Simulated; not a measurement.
# How Si expands on heating

Si, cubic, space group Fd3̄m (No. 227), with a = 5.470 Å. Computed with PBE phonons from the program in the quasi-harmonic approximation.

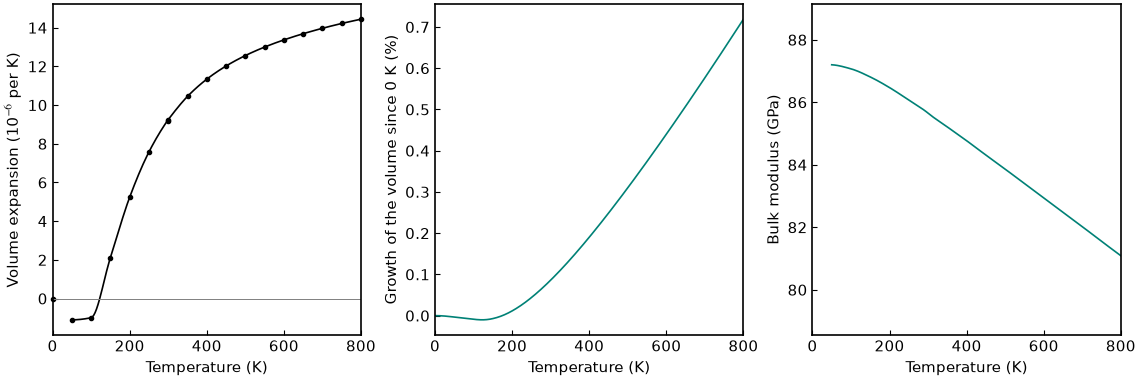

At 300 K the volume grows by 9.2 × 10⁻⁶ per kelvin, which is 3.1 × 10⁻⁶ for a length. Below about 120 K the coefficient is negative: there the crystal contracts as it warms. From 0 to 800 K the volume grows by 0.72 % in all. The bulk modulus falls from 87 GPa near 0 K to 81 GPa at 800 K. The quasi-harmonic approximation behind this lets the phonons depend on the volume and on nothing else, which fails near melting.

The crystal structure behind this run, an ordinary form of Si, was measured under non-ambient conditions.

The run (DFPT phonons and thermal expansion, PBE, Si, 2 atoms, k-mesh 12×12×12, cutoff 487.2 eV, q-mesh 4×4×4) took 6.4 min on 4 threads of Arm Neoverse V1, shared host.
